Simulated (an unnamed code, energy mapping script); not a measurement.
# VCl2O monolayer: energy mapping under PBE+U (4.16 eV) (strain along x +3 %)

How strongly do the moments of VCl2O monolayer couple under PBE+U (4.16 eV)? The plan is to run several orders and fit a Heisenberg model.

Program: the unnamed code. Level of theory: PBE with U = 4.16 eV on V d, ortho-atomic projectors; plane waves, U on orthogonalised atomic orbitals unless named otherwise, collinear spin, no spin–orbit coupling. Results are calculated unless marked as measured.

### Step 1. The structure

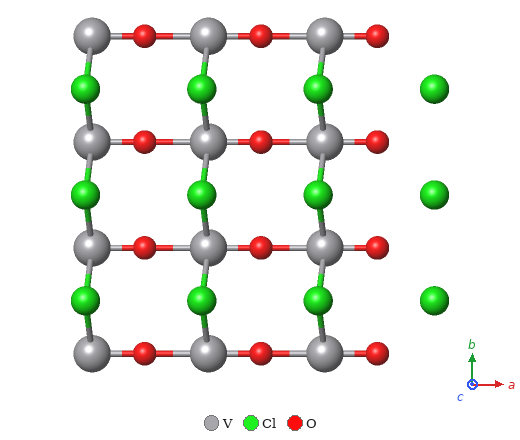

The cell as given, from above (vanadium grey, chlorine green, oxygen red). 3×3×1 cells are drawn. Bonds to atoms that aren't drawn are left out. Some periodic images of atoms are drawn too.

The cell holds 4 atoms: 1 V, 2 Cl and 1 O. Cell: a = 3.852 Å, b = 3.503 Å, c = 18.310 Å, α = 90.0°, β = 90.0°, γ = 90.0°. It derives from VCl2O. one layer cut from the bulk crystal, unrelaxed, 15 A of vacuum. Vacuum lies along c.

The cell comes from a database of computed structures, and need not be the one that the compound takes in experiment.

This cell differs from the given one by: strain along x +3 %. Atoms follow the cell and are not relaxed.

The U corrects the self-interaction that lets semilocal functionals spread d and f electrons too far. Its value here is typed, not computed.

### Step 2. One set of occupation matrices for all orders

A corrected shell can settle in several orbital fillings. One parallel run, with an occupation width a fifth wider than the orders use, therefore is to supply the occupation matrices. All orders start from them.

input.yaml

```yaml
crystal:
  lattice:
    - [3.8517571, 0.0, 0.0]
    - [0.0, 3.50306, 0.0]
    - [0.0, 0.0, 18.309677]
  atoms:
    - { symbol: V, position: [0.062003, 0.0, 0.5], spin: 2.0 }
    - { symbol: Cl, position: [0.004547, 0.5, 0.409619] }
    - { symbol: Cl, position: [0.004547, 0.5, 0.590381] }
    - { symbol: O, position: [0.513588, 0.0, 0.5] }
magnetization:
  spin_polarized: true
kpoints:
  mp_grid: { grid: [7, 7, 1] }
hamiltonian:
  xc: pbe
  hubbard:
    sites: [{ species: V, l: d, u_eff: 4.16 }]
    projectors: ortho-atomic
scf:
  occupations: { method: fermi_dirac, width: 0.036 }
output:
  eigenvalues: true
```

Run with:

```bash
dft run input.yaml --threads 4 --pin off --max-ram 8192MiB --backend cpu --events-out ev --progress --plain --runs-dir out
```

Numbers of over 12 decimals in the logs are rounded to 6 here.

The log of the run:

```text
Engine: dft, aarch64-unknown-linux-gnu
Pseudopotentials: kind: paw
Pseudopotential: V, paw, valence charge 13, recommended cutoff 420 eV (normal), V.paw
Pseudopotential: Cl, paw, valence charge 7, recommended cutoff 420 eV (normal), Cl.paw
Pseudopotential: O, paw, valence charge 6, recommended cutoff 420 eV (normal), O.paw
Functional definition: PBE
  parameter kappa = 0.804
  parameter beta = 0.066725
  exchange = pbe_x(kappa = kappa, mu = beta*pi^2/3)
  correlation = pbe_c(beta = beta)
Crystal: 4 atoms, lattice volume = 247.051 Å³
Basis set: ecut = 420 eV, 4859 PW (Γ)
Bands: 22, of which v1, the nominal top of the filled ones, is band 17 counted from 1 (16 counted from 0)
Symmetry: 4 space group operations
Space group: Pmm2 (ITA 25), of the structure as read, at distance tolerance 6.3e-5 Å
Magnetic group: BNS 25.57 (UNI 155), of the structure as read, at distance tolerance 6.3e-5 Å
k-points: 16 of 49 (time reversal used)
Non-local potential: V, projectors of the file, l = 0: 3, l = 1: 2, l = 2: 3, l = 3: 1
Non-local potential: Cl, projectors of the file, l = 0: 2, l = 1: 2, l = 2: 2
Non-local potential: O, projectors of the file, l = 0: 2, l = 1: 2, l = 2: 1
PAW form: soft (Blöchl's): semilocal exchange-correlation on the pseudo side does not see the compensation charge
PAW one-centre angular grid: V, 590 points (default); XC on 64 Gauss nodes
PAW one-centre angular grid: Cl, 110 points (default); XC on 64 Gauss nodes
PAW one-centre angular grid: O, 110 points (default); XC on 64 Gauss nodes
Initial density: superposition of atomic densities (neutral atoms: chi_scale 0, normalization atom)
Starting moments: Σ|m| = 2 μB on 1 of 4 sites
Initial wavefunctions: pseudopotential atomic-orbital guess
Functional: x = pbe(κ = 0.804, μ = 0.219515), c = pbe(β = 0.066725)
SCF iter   1: F=—  HF=-5641.209781 eV  |F-HF|=—  |Δ(HF+E_count)|=         —  Δρ=4.82e-2 (↑4.82e-2 ↓3.38e-2)  dr2=1.60e1  dr2_m=7.57e-1  M=1.000 μB ∫|m|=1.558 μB  β_m=0.30  ethr=3.10e-3  ⟨swp⟩=8.0  Hψ=3771  notcnv=0
preconditioner: auto → none  [metal: Δε(μ)=0.031 eV  Ē_g=9.842 eV  σ=0.036 eV  W_gap=0.21  n_scr=34 (ndim 8)  ℏωp=11.3 eV  f_vac=0.653  D(μ)=3.28/eV (n_scr^D=8)  sad-step TF]
SCF iter   2: F=—  HF=-5638.609117 eV  |F-HF|=—  |Δ(HF+E_count)|=    2.60e0  Δρ=1.62e-2 (↑1.62e-2 ↓1.35e-2)  dr2=6.91e-1  dr2_m=2.84e-1  M=1.000 μB ∫|m|=2.255 μB  β_m=0.30  ethr=3.10e-3  ⟨swp⟩=3.0  Hψ=1826  notcnv=0  defer=16
preconditioner: auto → Resta (q_TF=auto, 1.951 Å⁻¹)  ε∞=2.6  [insulator: Δε(μ)=0.511 eV  Ē_g=9.403 eV  σ=0.036 eV  W_gap=1.00  n_scr=34 (ndim 8)  ℏωp=11.8 eV  f_vac=0.653  D(μ)=0.00/eV (n_scr^D=0)  ε∞_Penn≈2.6  vacuum switching on, ρ_ref=6.4e-3 e/Å³]
[...]
SCF iter  13: F=—  HF=-5639.263304 eV  |F-HF|=—  |Δ(HF+E_count)|=   1.53e-4  Δρ=2.14e-4 (↑2.14e-4 ↓1.28e-4)  dr2=2.70e-5  dr2_m=6.50e-5  M=1.000 μB ∫|m|=1.856 μB  β_m=0.79  ethr=3.33e-7  ⟨swp⟩=2.1  Hψ=1249  notcnv=0  defer=28
SCF iter  14: F=—  HF=-5639.263396 eV  |F-HF|=—  |Δ(HF+E_count)|=   9.20e-5  Δρ=1.34e-4 (↑1.34e-4 ↓7.48e-5)  dr2=1.57e-5  dr2_m=2.37e-5  M=1.000 μB ∫|m|=1.843 μB  β_m=0.90  ethr=8.19e-8  ⟨swp⟩=2.1  Hψ=1106  notcnv=0  defer=28
SCF iter  15: F=—  HF=-5639.263455 eV  |F-HF|=—  |Δ(HF+E_count)|=   5.92e-5  Δρ=3.77e-5 (↑3.77e-5 ↓1.91e-5)  dr2=6.82e-6  dr2_m=6.60e-7  M=1.000 μB ∫|m|=1.829 μB  β_m=0.95  ethr=4.76e-8  ⟨swp⟩=2.3  Hψ=1224  notcnv=0  defer=28
SCF iter  16: F=—  HF=-5639.263456 eV  |F-HF|=—  |Δ(HF+E_count)|=   9.26e-7  Δρ=4.96e-6 (↑4.96e-6 ↓3.42e-6)  dr2=1.42e-7  dr2_m=7.77e-9  M=1.000 μB ∫|m|=1.829 μB  β_m=0.90  ethr=2.07e-8  ⟨swp⟩=2.3  Hψ=1084  notcnv=0  defer=28
SCF iter  17: F=-5639.263456 eV  HF=-5639.263456 eV  |F-HF|=9.44e-9  |Δ(HF+E_count)|=   1.12e-8  Δρ=1.60e-6 (↑1.60e-6 ↓8.78e-7)  dr2=1.49e-8  dr2_m=1.51e-9  M=1.000 μB ∫|m|=1.829 μB  ethr=3.03e-10  ⟨swp⟩=9.5  Hψ=2309  notcnv=0
SCF 1 converged in 17 iterations: F = -5639.263456 eV  dr2 = 1.49e-8
[...]
SCF converged after 17 iterations
Magnetization: 1.0000 μB (17.0000 up, 16.0000 down)
Absolute magnetization: 1.8289 μB (∫|ρ↑−ρ↓|, with the PAW one-centre terms)
Spin contamination: 0.0973 ħ² per cell (⟨S²⟩ above its minimum at these occupations)
Per-site moments (μB) at R_I (Å): [(0.940980, 0.717501), (-0.044992, 0.998161), (-0.044992, 0.998161), (-0.248058, 0.717501)]
Free energy (F): -5639.263456 eV
Harris-Foulkes:  -5639.263456 eV  (|F-HF|=9.44e-9)
Internal energy: -5639.263456 eV  (E = F + TS)
E sigma→0 (E₀):  -5639.263456 eV
Fermi energy:    -3.424753 eV
--- Per-component energies (eV) ---
  E_band       = -620.020871
  E_kinetic    = 824.690559
  E_local      = -15884.250601  (includes V_loc(G=0)·N_el)
  E_nonlocal   = 55.873902
  E_hartree    = 7552.411638
  E_xc         = -415.613997
  E_vxc        = -499.542335  (∫ρ·V_xc dr)
  E_hubbard    = 3.357631  (on-site DFT+U / exact-exchange correction)
  E_vhub       = -0.066416  (the Hubbard potential's part of the band-sum identity)
  E_paw        = -2585.973450  (= ΣΔE_a)
  E_vpaw       = -221.542855  (= ΣTr[D̂ρ^β])
  E_aug_tail   = 0.002849  (compensation charges beyond the density's cutoff)
  E_ewald      = 4810.238015
  E_smearing   = -0.000000  (= −TS)
  E_closure    = -0.000000  (closes the sum)
  Σ components = -5639.263456   (vs F -5639.263456, Δ=0.00e0)
--- Band table (eV; the first three rows and the last of 32) ---
  k-point 0 ↑: bands = [... 13 lower, -5.3038, -4.7710, -4.7025, -4.4755, -2.6016, -2.2447, -1.2537, -0.7765, ... 1 higher]
  k-point 1 ↑: bands = [... 13 lower, -5.2178, -4.7915, -4.6329, -4.4954, -2.5585, -2.2988, -1.2301, -0.9670, ... 1 higher]
  k-point 2 ↑: bands = [... 13 lower, -5.1240, -5.0517, -4.5478, -4.5462, -2.4311, -2.4102, -1.2945, -1.0055, ... 1 higher]
  k-point 15 ↓: bands = [... 13 lower, -5.8031, -5.2002, -4.4816, -0.1030, -0.0516, -0.0276, 0.3624, 1.3188, ... 1 higher]
Occupation matrices written to <dir>
```

Run time: 6 s. Hardware: 4 threads of Arm Neoverse V2, shared host; peak memory 0.55 GiB; 22 s of CPU time.

This step gave:

```yaml
final_state: ferromagnetic
electrons_in_the_corrected_shells: 3.260 e
largest_moment: 0.941 μB
```

### Step 3. Parallel start in cell A (8 atoms)

Each cell gets its own parallel run on the same mesh, so that most of the mesh error cancels in the differences.

input.yaml

```yaml
crystal:
  lattice:
    - [3.8517571, 0.0, 0.0]
    - [0.0, 7.00612, 0.0]
    - [0.0, 0.0, 18.309677]
  atoms:
    - { symbol: V, position: [0.062003, 0.0, 0.5], spin: 2.0 }
    - { symbol: V, position: [0.062003, 0.5, 0.5], spin: 2.0 }
    - { symbol: Cl, position: [0.004547, 0.25, 0.409619] }
    - { symbol: Cl, position: [0.004547, 0.75, 0.409619] }
    - { symbol: Cl, position: [0.004547, 0.25, 0.590381] }
    - { symbol: Cl, position: [0.004547, 0.75, 0.590381] }
    - { symbol: O, position: [0.513588, 0.0, 0.5] }
    - { symbol: O, position: [0.513588, 0.5, 0.5] }
magnetization:
  spin_polarized: true
kpoints:
  mp_grid: { grid: [7, 4, 1] }
hamiltonian:
  xc: pbe
  hubbard:
    sites:
      - { species: V, l: d, u_eff: 4.16 }
      - { site: 0, l: d, u_eff: 4.16, starting_ns: [{ spin: up, occupation_matrix: v1_major }, { spin: down, occupation_matrix: v1_minor }] }
      - { site: 1, l: d, u_eff: 4.16, starting_ns: [{ spin: up, occupation_matrix: v1_major }, { spin: down, occupation_matrix: v1_minor }] }
    projectors: ortho-atomic
    occupation_matrices:
      v1_major:
        matrix:
          - [0.843, 0.0, 0.0, 0.268, 0.0]
          - [0.0, 0.331, 0.0, 0.0, 0.0]
          - [0.0, 0.0, 0.299, 0.0, 0.0]
          - [0.268, 0.0, 0.0, 0.517, 0.0]
          - [0.0, 0.0, 0.0, 0.0, 0.348]
      v1_minor:
        matrix:
          - [0.102, 0.0, 0.0, -0.103, 0.0]
          - [0.0, 0.168, 0.0, 0.0, 0.0]
          - [0.0, 0.0, 0.243, 0.0, 0.0]
          - [-0.103, 0.0, 0.0, 0.238, 0.0]
          - [0.0, 0.0, 0.0, 0.0, 0.171]
scf:
  occupations: { method: fermi_dirac, width: 0.03 }
output:
  eigenvalues: true
```

The log of the run:

```text
[...]
Crystal: 8 atoms, lattice volume = 494.103 Å³
Basis set: ecut = 420 eV, 9731 PW (Γ)
Bands: 43, of which v1, the nominal top of the filled ones, is band 33 counted from 1 (32 counted from 0)
Symmetry: 8 space group operations
[...]
k-points: 12 of 28 (time reversal used)
[...]
Starting moments: Σ|m| = 4 μB on 2 of 8 sites
[...]
SCF iter   1: F=—  HF=-11284.307707 eV  |F-HF|=—  |Δ(HF+E_count)|=         —  Δρ=5.29e-2 (↑5.29e-2 ↓3.28e-2)  dr2=3.26e1  dr2_m=2.06e0  M=2.000 μB ∫|m|=2.654 μB  β_m=0.30  ethr=3.10e-3  ⟨swp⟩=9.1  Hψ=4489  notcnv=0
[...]
SCF iter  17: F=-11278.526891 eV  HF=-11278.526891 eV  |F-HF|=1.02e-8  |Δ(HF+E_count)|=   2.22e-8  Δρ=1.09e-6 (↑1.09e-6 ↓6.70e-7)  dr2=1.32e-8  dr2_m=9.21e-10  M=2.000 μB ∫|m|=3.658 μB  ethr=1.24e-10  ⟨swp⟩=1.2  Hψ=2963  notcnv=0
SCF 1 converged in 17 iterations: F = -11278.526891 eV  dr2 = 1.32e-8
[...]
SCF converged after 17 iterations
Magnetization: 2.0000 μB (34.0000 up, 32.0000 down)
Absolute magnetization: 3.6577 μB (∫|ρ↑−ρ↓|, with the PAW one-centre terms)
[...]
Per-site moments (μB) at R_I (Å): [(0.940970, 0.717501), (0.940970, 0.717501), (-0.044983, 0.998161), (-0.044983, 0.998161), (-0.044983, 0.998161), (-0.044983, 0.998161), (-0.248055, 0.717501), (-0.248055, 0.717501)]
Free energy (F): -11278.526891 eV
[...]
Internal energy: -11278.526891 eV  (E = F + TS)
E sigma→0 (E₀):  -11278.526891 eV
Fermi energy:    -3.430084 eV
[...]
--- Specified on-site occupations, and those of the state reported ---
  electrons in the specified blocks: 6.5200 specified, 6.5209 found
  site 1 (l=d) ↓: largest change of an orbital's occupation 0.0006; electrons 0.9220 specified, 0.9222 found; spectral distance 0.0006
[...]
site 1 (l=d) ↑: largest change of an orbital's occupation 0.0005; electrons 2.3380 specified, 2.3383 found; spectral distance 0.0008
[...]
--- Band table (eV; the first three rows and the last of 24) ---
  k-point 0 ↑: bands = [... 29 lower, -4.7709, -4.7490, -4.7025, -4.4800, -4.4755, -2.6483, -2.6014, -2.2473, ... 6 higher]
  k-point 1 ↑: bands = [... 29 lower, -4.7667, -4.6555, -4.6386, -4.5223, -4.4926, -2.5699, -2.5526, -2.3107, ... 6 higher]
  k-point 2 ↑: bands = [... 29 lower, -5.0248, -4.5552, -4.5552, -4.5239, -4.5239, -2.4529, -2.4529, -2.3891, ... 6 higher]
  k-point 11 ↓: bands = [... 29 lower, -4.8903, -4.7520, -4.7520, -0.3349, -0.3349, -0.0985, -0.0985, -0.0356, ... 6 higher]
Occupation matrices written to <dir>
```

Elapsed: 16 s, on 4 threads; peak memory 1.1 GiB.

Spin moment in the sphere by atom:

```tsv
atom	spin moment in the sphere (μB)
V1	0.941
V2	0.941
Cl3	-0.045
Cl4	-0.045
Cl5	-0.045
Cl6	-0.045
O7	-0.248
O8	-0.248
```

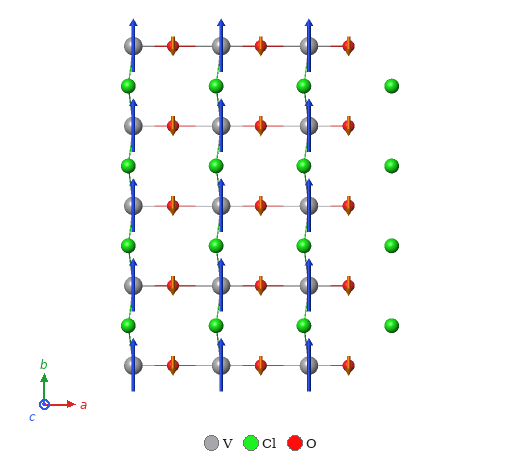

Spin moment in the sphere as arrows, the longest 0.941 μB. Up and down stand for the sign. Arrows give size and sign along the axis of quantisation, drawn up and down the page. Each arrow also spans its atom, so small moments look longer than they are. The two directions have two colours. Bonds to atoms that aren't drawn are left out. 3×2×1 cells are drawn. Some periodic images of atoms are drawn too.

The run ends ferromagnetic.

### Step 4. Order 2: compensated +−, cell A of 8 atoms

This order reverses 2 of the 2 neighbours at 3.50 Å, 0 of the 2 neighbours at 3.85 Å and 4 of the 4 neighbours at 5.21 Å, counted for an average magnetic atom.

input.yaml, as its differences from that of step 3:

```diff
@@ -7,3 +7,3 @@
     - { symbol: V, position: [0.062003, 0.0, 0.5], spin: 2.0 }
-    - { symbol: V, position: [0.062003, 0.5, 0.5], spin: 2.0 }
+    - { symbol: V, position: [0.062003, 0.5, 0.5], spin: -2.0 }
     - { symbol: Cl, position: [0.004547, 0.25, 0.409619] }
@@ -24,3 +24,3 @@
       - { site: 0, l: d, u_eff: 4.16, starting_ns: [{ spin: up, occupation_matrix: v1_major }, { spin: down, occupation_matrix: v1_minor }] }
-      - { site: 1, l: d, u_eff: 4.16, starting_ns: [{ spin: up, occupation_matrix: v1_major }, { spin: down, occupation_matrix: v1_minor }] }
+      - { site: 1, l: d, u_eff: 4.16, starting_ns: [{ spin: up, occupation_matrix: v1_minor }, { spin: down, occupation_matrix: v1_major }] }
     projectors: ortho-atomic
```

The log of the run:

```text
[...]
Crystal: 8 atoms, lattice volume = 494.103 Å³
Basis set: ecut = 420 eV, 9731 PW (Γ)
Bands: 43, of which v1, the nominal top of the filled ones, is band 33 counted from 1 (32 counted from 0)
Symmetry: 4 space group operations
[...]
k-points: 12 of 28 (time reversal used)
[...]
Starting moments: Σ|m| = 4 μB on 2 of 8 sites
Starting magnetic order: antiferromagnet; a translation exchanges its spin sublattices: spin-degenerate at every k-point
[...]
SCF iter   1: F=—  HF=-11284.312761 eV  |F-HF|=—  |Δ(HF+E_count)|=         —  Δρ=4.42e-2 (↑4.42e-2 ↓4.42e-2)  dr2=3.27e1  dr2_m=2.10e0  M=0.000 μB ∫|m|=2.571 μB  β_m=0.30  ethr=3.10e-3  ⟨swp⟩=7.2  Hψ=2163  notcnv=0
[...]
SCF iter  16: F=-11278.512821 eV  HF=-11278.512821 eV  |F-HF|=2.36e-8  |Δ(HF+E_count)|=   7.70e-7  Δρ=1.63e-6 (↑1.63e-6 ↓1.63e-6)  dr2=4.38e-8  dr2_m=5.45e-9  M=0.000 μB ∫|m|=3.488 μB  ethr=1.52e-10  ⟨swp⟩=12.5  Hψ=2051  notcnv=0
SCF 1 converged in 16 iterations: F = -11278.512821 eV  dr2 = 4.38e-8
[...]
SCF converged after 16 iterations
Magnetization: 0.0000 μB (33.0000 up, 33.0000 down)
Absolute magnetization: 3.4864 μB (∫|ρ↑−ρ↓|, with the PAW one-centre terms)
[...]
Per-site moments (μB) at R_I (Å): [(0.913123, 0.717501), (-0.913123, 0.717501), (6.165917278841943e-17, 0.998161), (-3.7886053268843393e-17, 0.998161), (7.651930209372839e-17, 0.998161), (-4.345771357315152e-17, 0.998161), (-0.231514, 0.717501), (0.231514, 0.717501)]
Free energy (F): -11278.512821 eV
[...]
Internal energy: -11278.512821 eV  (E = F + TS)
E sigma→0 (E₀):  -11278.512821 eV
Fermi energy:    -3.395694 eV
[...]
--- Specified on-site occupations, and those of the state reported ---
  electrons in the specified blocks: 6.5200 specified, 6.5174 found
[...]
--- Band table (eV; the first three rows and the last of 24) ---
  k-point 0 ↑: bands = [... 29 lower, -4.7932, -4.6420, -4.5465, -4.5079, -2.4755, -2.4216, -1.4394, -1.0965, ... 6 higher]
  k-point 1 ↑: bands = [... 29 lower, -4.7801, -4.7227, -4.5629, -4.5496, -2.4512, -2.4300, -1.3513, -1.1311, ... 6 higher]
  k-point 2 ↑: bands = [... 29 lower, -4.7029, -4.6738, -4.6472, -4.5764, -2.4706, -2.3824, -1.2820, -1.1864, ... 6 higher]
  k-point 11 ↓: bands = [... 29 lower, -4.8236, -4.7968, -4.7355, -4.6805, -1.2963, -1.2331, -1.0105, -0.3763, ... 6 higher]
Occupation matrices written to <dir>
```

The job ended after 8.6 s (4 threads; peak memory 1.1 GiB).

Spin moment in the sphere by atom:

```tsv
atom	spin moment in the sphere (μB)
V1	0.913
V2	-0.913
Cl3	0.000
Cl4	0.000
Cl5	0.000
Cl6	0.000
O7	-0.232
O8	0.232
```

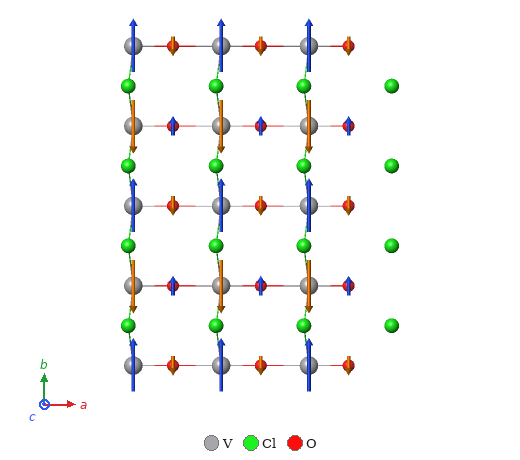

Spin moment in the sphere as arrows, the longest 0.913 μB. Up and down stand for the sign. Arrows give size and sign along the axis of quantisation, drawn up and down the page. Each arrow also spans its atom, so small moments look longer than they are. The two directions have two colours. Bonds to atoms that aren't drawn are left out. 3×2×1 cells are drawn. Some periodic images of atoms are drawn too.

The run ends antiferromagnetic, 7.03 meV a magnetic atom above the parallel order of its cell.

### Step 5. Order 3: parallel, cell B of 8 atoms

The parallel order again, as the reference for this cell.

This run holds the same structure in another cell (a 3.852 → 7.704 Å, b 7.006 → 3.503 Å).

input.yaml

```yaml
crystal:
  lattice:
    - [7.7035142, 0.0, 0.0]
    - [0.0, 3.50306, 0.0]
    - [0.0, 0.0, 18.309677]
  atoms:
    - { symbol: V, position: [0.0310015, 0.0, 0.5], spin: 2.0 }
    - { symbol: V, position: [0.5310015, 0.0, 0.5], spin: 2.0 }
    - { symbol: Cl, position: [0.0022735, 0.5, 0.409619] }
    - { symbol: Cl, position: [0.5022735, 0.5, 0.409619] }
    - { symbol: Cl, position: [0.0022735, 0.5, 0.590381] }
    - { symbol: Cl, position: [0.5022735, 0.5, 0.590381] }
    - { symbol: O, position: [0.256794, 0.0, 0.5] }
    - { symbol: O, position: [0.756794, 0.0, 0.5] }
magnetization:
  spin_polarized: true
kpoints:
  mp_grid: { grid: [4, 7, 1] }
hamiltonian:
  xc: pbe
  hubbard:
    sites:
      - { species: V, l: d, u_eff: 4.16 }
      - { site: 0, l: d, u_eff: 4.16, starting_ns: [{ spin: up, occupation_matrix: v1_major }, { spin: down, occupation_matrix: v1_minor }] }
      - { site: 1, l: d, u_eff: 4.16, starting_ns: [{ spin: up, occupation_matrix: v1_major }, { spin: down, occupation_matrix: v1_minor }] }
    projectors: ortho-atomic
    occupation_matrices:
      v1_major:
        matrix:
          - [0.843, 0.0, 0.0, 0.268, 0.0]
          - [0.0, 0.331, 0.0, 0.0, 0.0]
          - [0.0, 0.0, 0.299, 0.0, 0.0]
          - [0.268, 0.0, 0.0, 0.517, 0.0]
          - [0.0, 0.0, 0.0, 0.0, 0.348]
      v1_minor:
        matrix:
          - [0.102, 0.0, 0.0, -0.103, 0.0]
          - [0.0, 0.168, 0.0, 0.0, 0.0]
          - [0.0, 0.0, 0.243, 0.0, 0.0]
          - [-0.103, 0.0, 0.0, 0.238, 0.0]
          - [0.0, 0.0, 0.0, 0.0, 0.171]
scf:
  occupations: { method: fermi_dirac, width: 0.03 }
output:
  eigenvalues: true
```

The log of the run:

```text
[...]
Crystal: 8 atoms, lattice volume = 494.103 Å³
Basis set: ecut = 420 eV, 9663 PW (Γ)
Bands: 43, of which v1, the nominal top of the filled ones, is band 33 counted from 1 (32 counted from 0)
Symmetry: 8 space group operations
[...]
k-points: 12 of 28 (time reversal used)
[...]
Starting moments: Σ|m| = 4 μB on 2 of 8 sites
[...]
k-point 1 ↑: bands = [... 29 lower, -4.8834, -4.7914, -4.6329, -4.4954, -4.4623, -2.5582, -2.2988, -1.2303, ... 6 higher]
  k-point 2 ↑: bands = [... 29 lower, -5.0517, -4.7805, -4.6689, -4.5478, -4.5462, -2.4311, -2.4099, -1.2946, ... 6 higher]
  k-point 11 ↓: bands = [... 29 lower, -4.8973, -4.4395, -4.4395, -0.5889, -0.5889, -0.5596, -0.5596, -0.0441, ... 6 higher]
Occupation matrices written to <dir>
[key lines of the parts left out:]
SCF converged after 17 iterations
Magnetization: 2.0000 μB (34.0000 up, 32.0000 down)
Free energy (F): -11278.527046 eV
Fermi energy:    -3.425745 eV
```

The job ended after 16 s (4 threads; peak memory 1.1 GiB).

The run ends ferromagnetic. For each magnetic atom its energy differs from the parallel run of the first cell by -0.08 meV, an error that one common reference would have brought in.

(Continued in part 2 of 3.)

[Logs and program files are shortened in this print: banners, set-up blocks, solver, clock and traceback lines can be left out without a mark of their own.]

[Logs are printed without paths, hosts, clocks, repeated set-up lines and the standing remarks that a program may print on its own settings, such as how far it seeks lower states.]

[Hosts, paths, dates, database ids (printed as entryN), source tags and the programs' standing remarks are cut or masked in the printed files.]

[Where a cell is said to come from a database of computed structures, the database is the Materials Project.]
